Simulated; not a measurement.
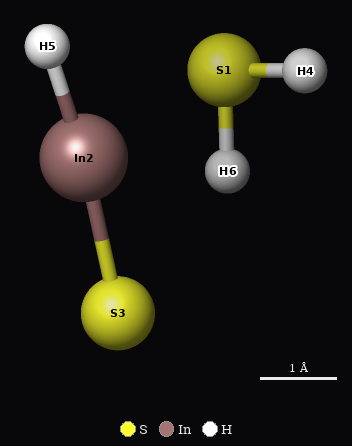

**Figure 1.** The structure (ball-and-stick view, seen at a tilt; atoms are numbered from 1 in the order of the input). Sticks mark near contacts. Bond lengths as drawn: H–In 1.68 Å, H–S 1.34 to 1.35 Å and In–S 2.20 Å.

**Run report: InH3S2, single-point calculation**

- system: InH3S2
- method: RKS wB97M-V/def2-TZVPP

The geometry comes from this level: PBE0-D4/def2-TZVP.

## Input
```yaml
crystal:
  periodic: [false, false, false]
  atoms:
    - {symbol: S, position_ang: [-1.222733, -1.863757, -0.449913]}
    - {symbol: In, position_ang: [0.481130, 0.686457, -0.559723]}
    - {symbol: S, position_ang: [0.397287, 0.933847, 1.625282]}
    - {symbol: H, position_ang: [-0.153568, -2.665902, -0.317604]}
    - {symbol: H, position_ang: [0.683330, 0.692262, -2.229623]}
    - {symbol: H, position_ang: [-1.124269, -1.427189, 0.823139]}
basis:
  gaussian: {orbitals: def2-TZVPP}
hamiltonian: {xc: {name: wB97M-V}}
```

Run as:
```bash
dft run in.yaml --threads 2 --pin off --events-out ev --progress --plain --max-ram 4352MiB
```

## What the program printed
```
Functional definition: wB97M-V
  name "wB97M-V"
  cite "Mardirossian & Head-Gordon, J. Chem. Phys. 144, 214110 (2016) doi:10.1063/1.4952647"
  cite "Becke, J. Chem. Phys. 107, 8554 (1997) doi:10.1063/1.475007"
  cite "Vydrov & Van Voorhis, J. Chem. Phys. 133, 244103 (2010) doi:10.1063/1.3521275"
  # Of w^i u^j: cxij and so on, Table III.
  parameter omega = 0.3/bohr
  parameter cx = 0.15
  parameter cx01 = 1.007
  parameter cx10 = 0.259
  parameter css00 = 0.443
  parameter css04 = -1.437
  parameter css10 = -4.535
  parameter css20 = -3.390
  parameter css43 = 4.278
  parameter cos00 = 1.000
  parameter cos10 = 1.358
  parameter cos20 = 2.924
  parameter cos21 = -8.812
  parameter cos60 = -1.390
  parameter cos61 = 9.142
  parameter b = 6.0
  parameter c = 0.01
  gx(w, u) = 1 - cx + cx01*u + cx10*w
  gss(w, u) = css00 + css04*u^4 + css10*w + css20*w^2 + css43*w^4*u^3
  gos(w, u) = cos00 + cos10*w + (cos20 + cos21*u)*w^2 + (cos60 + cos61*u)*w^6
  exchange = spin_sum(e_x_unif_sr(omega)*gx(b97_w, b97_u_x)) + cx*exact_x_sr(omega) + exact_x_lr(omega)
  correlation = spin_sum(e_c_pw_mod_same_spin*gss(b97_w, b97_u_same))
      + integral(e_c_pw_mod_opposite_spin*gos(b97_w_opposite, b97_u_opposite)) + vv10(b, c)
1183 factors; their error is unknown
238 factors; integrals over basis functions are off by at most 2.4e-5 eV
mean field evaluation 1: about -26888.9900 eV, gradient 2.9e1 eV
mean field evaluation 2: about -26888.2384 eV, gradient 3.7e1 eV
mean field evaluation 4: about -26891.8537 eV, gradient 1.1e0 eV
mean field evaluation 8: about -26891.8903 eV, gradient 2.0e-1 eV
mean field evaluation 16: about -26891.8904 eV, gradient 6.1e-5 eV
mean field -26891.89038252 eV, -988.2587435797 hartree, gradient 6.1e-5 eV, S^2 0.000000; 0 other end points of the search recorded, 0 dependent functions left out
reference -26891.89044269 eV, -988.2587457910 hartree; 28, 28 occupied and 148, 148 virtual orbitals, 1183 factors
Total energy: -26891.89044269 eV, -988.2587457910 hartree
```

## Results in brief

```json
{"quantity": "outcome", "value": "converged"}
{"quantity": "total energy", "value": "−26891.8904 eV"}
{"quantity": "SCF solution under orbital rotations", "value": "stable"}
{"quantity": "hardware", "value": "2 threads of AMD EPYC, 23 GiB of memory available, shared host"}
{"quantity": "wall time", "value": "7.5 s (CPU time 15 s)"}
{"quantity": "peak memory", "value": "0.43 GiB"}
```
